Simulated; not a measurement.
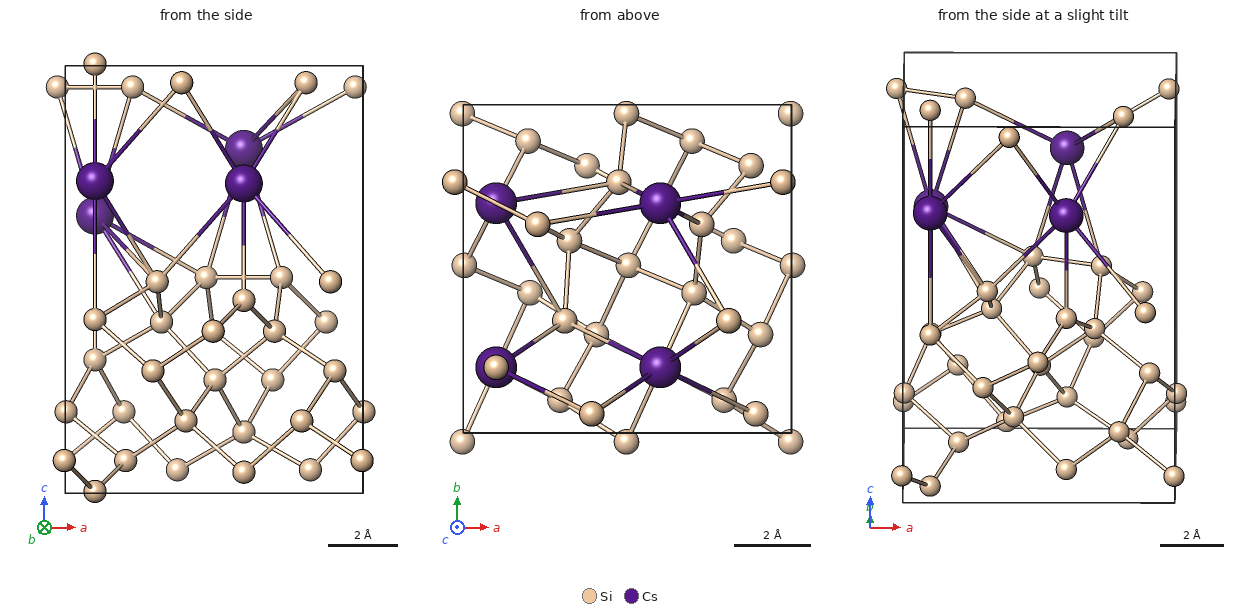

A ball-and-stick picture of a periodic stack of two materials, seen from the side, from above and from the side at a slight tilt; the box is the simulation cell in a reduced setting, and 1×1 cells are drawn in the plane (a layer on the cell's face shows at both ends).

Q: Identify both sides of the interface and their planes.

A: Si (1 0 0) (Fd-3m, 30 atoms) and Cs (1 0 0) (Im-3m, 4 atoms).

Q: Give the in-plane cell and the period of the stack.

A: The in-plane vectors are 8.65 and 8.65 Å long, those of Si, to which Cs is strained; the stack repeats after 12.4 Å.

The atoms and the stacking vector were relaxed with the program, DFT PBE, scalar-relativistic, plane waves, PAW, the in-plane cell held. The two parents, named as they started, are listed structures, not always the stable forms, and thin layers can change their stacking on relaxation.

Run time: the PBE cell relaxation behind this (34 atoms in its input) needed 19 min (wall time) on 8 threads of Intel Xeon at 2.7 GHz, with a peak memory of 7.8 GiB. The host was shared, so the time is rough. The program was a development build.
